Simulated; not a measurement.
# Y_i (4-fold void) (+1) in a 64-atom cell of YF3 (Pnma), part 2 of 2

Wanted: the geometry of Y_i (4-fold void) at charge +1 in YF3 (Pnma), and the states that it brings. We take a cell of 64 host atoms with 1 Y put in.

Plane-wave PAW DFT, PBEsol; relaxation and single points of a defect supercell at fixed charge in a uniform background.

So far: The structure; Geometry, PBEsol.

### Step 3. Single point

Level of this step: plane-wave PAW DFT, PBEsol; single point of a charged defect supercell on the structure relaxed with PBEsol.

The relaxed structure is kept and the sampling changed to a 2×2×2 shifted mesh. This run also reports how far each state near the gap is spread.

The sampling is now a 2×2×2 shifted mesh.

Input file qp1.point/input.yaml:

```yaml
crystal:
  checkpoint: "../qp1.relax.run"
  host: checkpoint
total_charge: 1
basis:
  ecutwfc: 420
  xc_grid: 2
hamiltonian:
  xc: pbesol
kpoints:
  mp_grid: { grid: [2, 2, 2], shift: [0.5, 0.5, 0.5] }
scf:
  occupations: { method: fermi_dirac, width: 0.01 }
  max_iter: 60
output:
  forces: true
  eigenvalues: true
  charged_corrections:
    epsilon: [2.82, 2.74, 2.68]
    static_epsilon: [10.04, 9.91, 15.72]
    defect_position: [0.484622, 0.533681, 0.052539]
  eigenstates: { localisation: true }
  populations: true
  band_densities: [{ bands: [v1, v1] }, { bands: [c1, c1] }]
  write_density: true
  write_potential: true
  volumetric_format: npy
checkpoint:
  read: "../qp1.relax.run"
  write: "../qp1.point.run"
  compress: false
  write_wavefunctions: false
  write_every: 100000
```

On the command line:

```
> dft run input.yaml --threads 4 --pin off --max-ram 7536MiB --backend cpu --events-out ev --progress --plain --runs-dir out
```

Numbers of over 12 decimals in the logs are rounded to 6 here.

Output:

```text
[...]
crystal.checkpoint: the structure is that of <dir>, a `relax` run, at its step 9: its result, under pbesol at a charge of 1 e; 65 atoms read, 0 with a starting moment; crystal.structure_sha256 for this input is
[...]
Crystal: 65 atoms, lattice volume = 756.720 Å³
Basis set: ecut = 420 eV, 14795 PW (Γ), exchange–correlation on 128×128×120 points (8 copies of the dense FFT grid, shifted against one another)
Bands: 326, of which v1, the nominal top of the filled ones, is band 261 counted from 1 (260 counted from 0)
Symmetry: 1 space group operations
[...]
k-points: 4 of 8 (time reversal used)
[...]
Stability of the state it starts from, as read at its close in the unpolarized treatment: not read negative (Ritz values of 1 − χ₀K, real part plus size of imaginary part, from 1.1 to 2.4, by its mixing steps under no symmetry)
[...]
iter 1 solved again at ethr=4.75e-8 eV; its pass at ethr=3.10e-3 eV (dr2=2.48e-4 eV) is discarded
[...]
SCF iter   5: F=-103075.805781 eV  HF=-103075.805781 eV  |F-HF|=2.39e-8  |Δ(HF+E_count)|=   9.23e-8  Δρ=2.96e-6  dr2=4.02e-8  ethr=1.92e-11  ⟨swp⟩=8.0  Hψ=7084  notcnv=0
SCF 1 converged in 5 iterations: F = -103075.805781 eV  dr2 = 4.02e-8
[...]
SCF converged after 5 iterations
Free energy (F): -103075.805781 eV
[...]
Internal energy: -103075.805781 eV  (E = F + TS)
E sigma→0 (E₀):  -103075.805781 eV
Fermi energy:    12.675746 eV
[...]
--- Forces (eV/Å), atoms counted from 1 ---
  atom   1  Y     -0.00620322    -0.00108776     0.00036285
  atom   2  Y      0.00427958    -0.00167812    -0.00341309
  [... 1 atom left out ...]
  atom   4  Y     -0.00263963     0.00878591    -0.00142779
  [... 8 atoms left out ...]
  atom  13  F      0.00323328     0.00519795    -0.00188323
  [... 1 atom left out ...]
  atom  15  F     -0.00096565     0.00269545     0.00006709
  [... 3 atoms left out ...]
  atom  19  F      0.00348513     0.00352203    -0.00076762
  [... 6 atoms left out ...]
  atom  26  F     -0.00107781    -0.00278837    -0.00277307
  [... 6 atoms left out ...]
  atom  33  Y     -0.00486039    -0.00452314     0.00135153
  [... 13 atoms left out ...]
  atom  47  F      0.00216602     0.00013779     0.00363794
  [... 6 atoms left out ...]
  atom  54  F      0.00068099     0.00160463     0.00244597
  [... 5 atoms left out ...]
  atom  60  F     -0.01059124    -0.01291871    -0.00437798
  [... 4 atoms left out ...]
  atom  65  Y      0.00143615    -0.00133995     0.00022145
  max |Σ_I F_I| component: 3.68e-6 eV/Å
[...]
F Makov-Payne    = n/a  (the rows are of the electrons' constant alone; dft place-levels tells what screens the charge)
[...]
--- Band table (eV) ---
[...]
[... further k-points left out ...]
--- Löwdin populations: 65 sites ---
  site symbol       q [e]
     0      Y      9.6147
     1      Y      9.6399
  [... 1 atom left out ...]
     3      Y      9.8237
  [... 8 atoms left out ...]
    12      F      7.3962
  [... 1 atom left out ...]
    14      F      7.4157
  [... 3 atoms left out ...]
    18      F      7.3788
  [... 6 atoms left out ...]
    25      F      7.3930
  [... 6 atoms left out ...]
    32      Y      9.6640
  [... 13 atoms left out ...]
    46      F      7.3930
  [... 6 atoms left out ...]
    53      F      7.3788
  [... 5 atoms left out ...]
    59      F      7.3961
  [... 4 atoms left out ...]
    64      Y     10.3521
  spilling = 0.002641 (of n_electrons = 522.000000)
--- Band densities, each state counted as filled ---
  window                                       electrons  max residual (eV)  cut levels
  bands: [v1, v1]                               2.000000             1.5e-9           0
  bands: [c1, c1]                               2.000000             8.0e-5           0
```

The job ended after 2 min (4 threads of Arm Neoverse N1, shared host; peak memory 4.4 GiB; 7.9 min of CPU time).

Reading the cycles: dr2 is the Hartree energy of the density residual (eV), the measure of convergence; HF is the Harris–Foulkes estimate of the energy, which meets the free energy F at convergence.

Under PBEsol at a 2×2×2 shifted mesh the largest force component on this structure is 0.02 eV/Å.

States next to the filling edge at the first k-point, on the run's own zero (eigenstates.tsv). The participation number counts the atoms that a state is spread over, of 65; bands count from 0.

| spin | band | energy (eV) | occupation | participation | largest share on | share |
| --- | --- | --- | --- | --- | --- | --- |
| both | 255 | 5.934 | 2.00 | 27.8 | F52 | 0.07 |
| both | 256 | 5.970 | 2.00 | 21.9 | F23 | 0.09 |
| both | 257 | 6.021 | 2.00 | 22.0 | F20 | 0.09 |
| both | 258 | 6.032 | 2.00 | 21.7 | F42 | 0.08 |
| both | 259 | 6.090 | 2.00 | 13.9 | F31 | 0.14 |
| both | 260 | 12.235 | 2.00 | 5.6 | Y65 | 0.33 |
| both | 261 | 13.114 | 0.00 | 7.1 | Y65 | 0.32 |
| both | 262 | 13.750 | 0.00 | 13.8 | Y65 | 0.15 |
| both | 263 | 13.807 | 0.00 | 10.6 | Y4 | 0.19 |
| both | 264 | 14.081 | 0.00 | 34.7 | Y1 | 0.05 |
| both | 265 | 14.121 | 0.00 | 29.4 | Y5 | 0.07 |

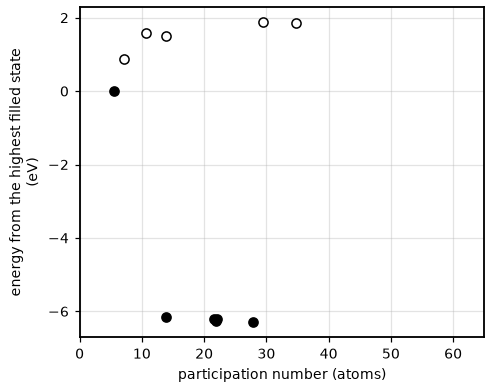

States next to the filling edge at the first k-point: energy against spread. Filled marks are occupied, open marks empty.

Under PBEsol at the first k-point of a 2×2×2 shifted mesh, the highest filled state is spread over 6 of 65 atoms, and the lowest empty one, 0.88 eV above it, is spread over 7 of 65 atoms.

Valence electrons by atom (Löwdin), nearest atoms first, with the excess over far atoms of the same element, which can also hold differences between inequivalent host sites (the log counts sites from 0):

| atom | distance from the centre (Å) | electrons | excess |
| --- | --- | --- | --- |
| Y65 | 0.56 | 10.352 | 0.727 |
| F13 | 1.92 | 7.396 | -0.019 |
| F26 | 2.08 | 7.393 | -0.022 |
| F19 | 2.09 | 7.379 | -0.036 |
| F54 | 2.31 | 7.379 | -0.036 |
| F15 | 2.41 | 7.416 | 0.001 |
| F47 | 2.43 | 7.393 | -0.022 |
| Y4 | 2.55 | 9.824 | 0.199 |

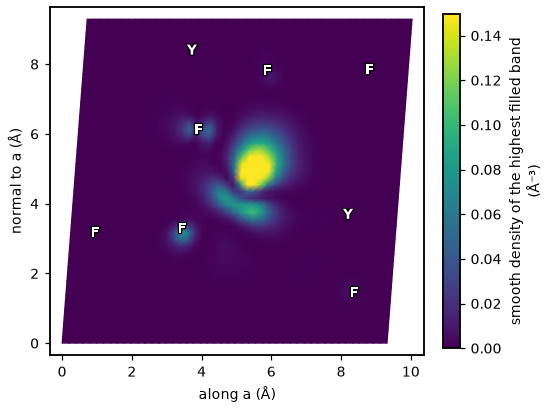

Smooth density of the highest filled band in the ab plane at fractional z = 0.053, through the centre, with atoms of Y and F within 0.45 Å of it.

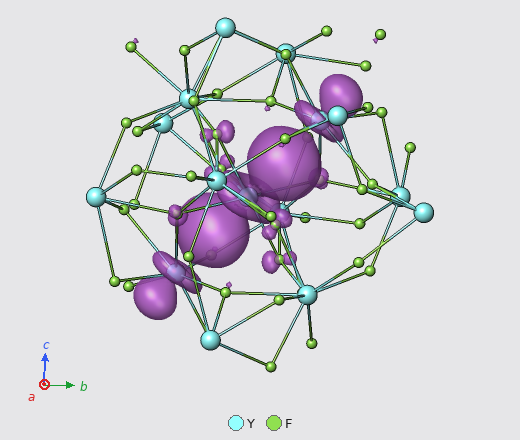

Surface of smooth density of the highest filled band = 0.032 Å⁻³, which holds about 70 % of the integral of its size. Atoms within 5.5 Å of the centre are drawn. Bonds to atoms that aren't drawn are left out.

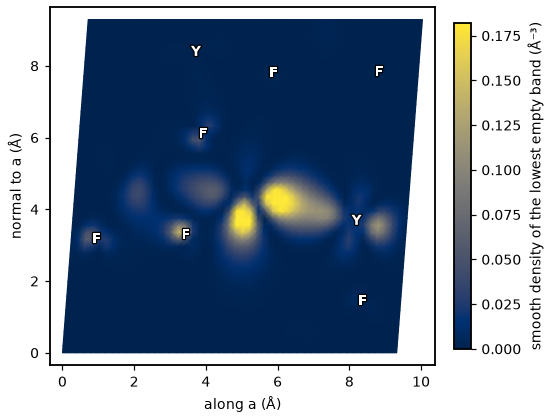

Smooth density of the lowest empty band in the ab plane at fractional z = 0.053, through the centre, with atoms of Y and F within 0.45 Å of it.

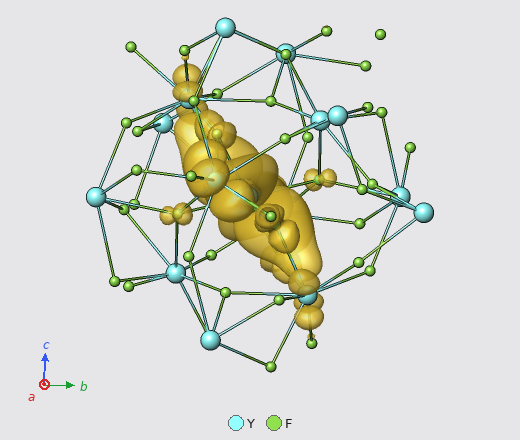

Surface of smooth density of the lowest empty band = 0.018 Å⁻³, which holds about 70 % of the integral of its size. Atoms within 5.5 Å of the centre are drawn. Bonds to atoms that aren't drawn are left out.

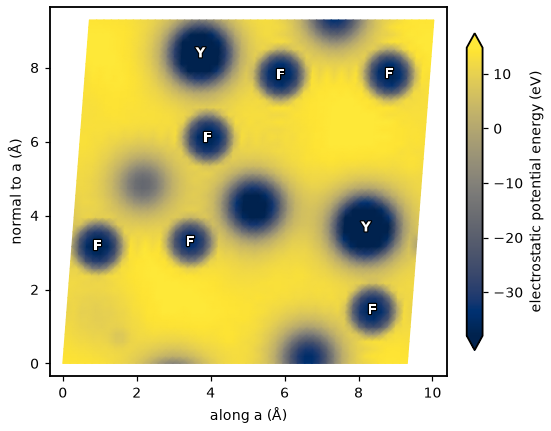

Electrostatic potential energy in the ab plane at fractional z = 0.053, through the centre, with atoms of Y and F within 0.45 Å of it. With pseudopotentials it is smooth inside the atoms' cores, unlike the true potential.

### Step 4. Results

```
charge                                                                 : +1
total moment                                                           : none, the run has no spin polarisation
energy gained in the first finished relaxation of this state as set up : 11.90 eV, from the start as set up
largest displacement from the places given at the start                : 0.56 Å
neighbours of Y65                                                      : F 2.13, F 2.13, F 2.19, F 2.19, F 2.30, F 2.30 Å
highest filled state at the first k-point                              : spread over 6 of 65 atoms
lowest empty state at the first k-point                                : 0.88 eV above it, spread over 7 of 65 atoms
```

In words: At charge +1 the cell relaxes by 11.90 eV from its start (a figure that depends in part on that start) in its first finished relaxation; after the last one (PBEsol) atoms stand up to 0.56 Å from the places given at the start; at the first k-point the highest filled state is spread over 6 of 65 atoms and the lowest empty one lies 0.88 eV above it. The energy fell by 11.899 eV from the randomly displaced start; against the sites as typed, Y65 ends farthest off, by 0.56 Å, once the mean shift is taken out. What this leaves open: the images are only 8.7 Å apart; PBEsol makes the gap too small and tends to spread out bound carriers.

[Logs are printed without paths, hosts, clocks, repeated set-up lines and the standing remarks that a program may print on its own settings, such as how far it seeks lower states.]

[Hosts, paths, dates, database ids (printed as entryN), source tags and the programs' standing remarks are cut or masked in the printed files.]

[A defect's name tells the site on which it was built; relaxed atoms can leave that site.]

[For some hosts the program warned that the k-mesh of the response run may be too coarse for force constants and the static dielectric constant; such warnings are not shown here.]
